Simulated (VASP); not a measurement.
## Fe: pressure against volume, fitted and tested on a withheld row

The database entry behind the starting cell differs from later determinations by our own check (an axis about 0.7 % long against later determinations), so it need not match the best structure at ambient conditions.

System: Fe, 1 Fe in the cell, space group Im-3m. From the study “Fe: structure and properties in VASP”.

Method: r2SCAN, spin-polarised from a ferromagnetic start (one magnetic atom a cell); plane waves and PAW (Fe) (VASP 6.6.1). Settings shared by all rows: PAW datasets (Fe), PAW release PBE 64, 11×11×11 k-mesh, ENCUT 400 eV, ISMEAR 1, SIGMA 0.2 eV, starting moments 2.677 μB. The run is spin-polarised, with a total moment of 2.61 μB a cell. The k-sampling is coarse for a metal, so the Fermi level, moments, pressures and the shape of the cell carry errors. Only a few collinear orders were tried, on the cell as listed. All values are for a static lattice at zero temperature.

Each row is one run; the cell is scaled evenly and the fractional positions agree within 0.0002.

Results; the value marked ? is withheld:

```
volume (Å³/atom)  pressure (GPa)
          10.958           15.34
          11.191            9.62
          11.425            4.47
          11.658           -0.05
          11.891               ?
          12.124           -7.60
          12.357          -10.75
```

Q: Choose a law, fit it, and give the withheld pressure (volume = 11.891 Å³/atom).

**Law.** The bulk modulus is B = −dP/d ln V, and it changes with volume, so the pressure is fitted as a parabola in u = ln(V/11.658). In symbols, P = c0 + c1 u + c2 u², with pressure in GPa.

**Fit.** Least squares on 6 rows gives c0 = -0.059132, c1 = -214.768 and c2 = 543.634.

```
volume (Å³/atom)          u  computed      fit  computed − fit
          10.958  -0.061923     15.34   15.324           0.016
          11.191  -0.040883      9.62    9.630          -0.010
          11.425  -0.020189      4.47    4.498          -0.028
          11.658          0     -0.05   -0.059           0.009
          12.124   0.039194     -7.60   -7.642           0.042
          12.357    0.05823    -10.75  -10.722          -0.028
```

At V = 11.658, where u = 0, the slope gives B = −dP/d ln V = 215 GPa. The fit crosses zero pressure at u = -2.8e-4, V = 11.65 Å³/atom.

The printed pressures lie about 0.56 GPa under −dE/dV of the same runs, a sign of an unconverged basis, so the zero of this fit need not be the minimum of the energy.

**Prediction.** At volume = 11.891 Å³/atom, u = 0.019789, so the law predicts -4.096 GPa. The computed value is -4.06 GPa, 0.036 above the prediction (0.9 % of it). The row lies between fitted rows, so this is an interpolation. The miss is 1.5 times the rms residual of the fit, 0.025.

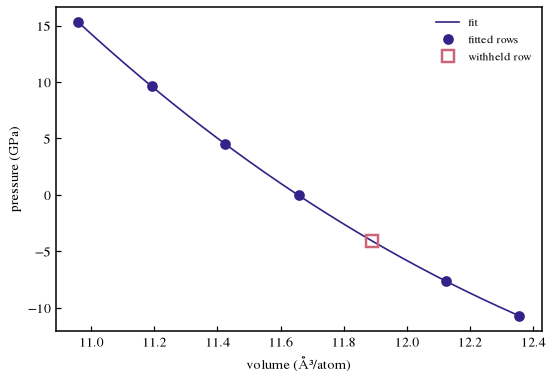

The rows, the fitted law and the withheld row.

Measured cost of this study's runs, whether or not they are used above (VASP, SCF, r2SCAN, spin-polarised, Fe, 1 atom, k-mesh 11×11×11, cutoff 400 eV): 7 runs, 6.2 to 7.6 s each, on 4 MPI ranks of Intel Xeon 6975P-C (Granite Rapids), shared host.

[Lines on the potential files, build, host, timing and source positions are cut from VASP's logs without a mark.]

[Logs are printed without paths, hosts, clocks, repeated set-up lines and the standing remarks that a program may print on its own settings, such as how far it seeks lower states.]

[Hosts, paths, dates, database ids (printed as entryN), source tags and the programs' standing remarks are cut or masked in the printed files.]

[A measured line is paired with the nearest computed mode of its activity, which favours agreement.]

[In band tables of VASP the shares of atoms and orbitals are scaled to a sum of 1 inside the atoms' spheres.]
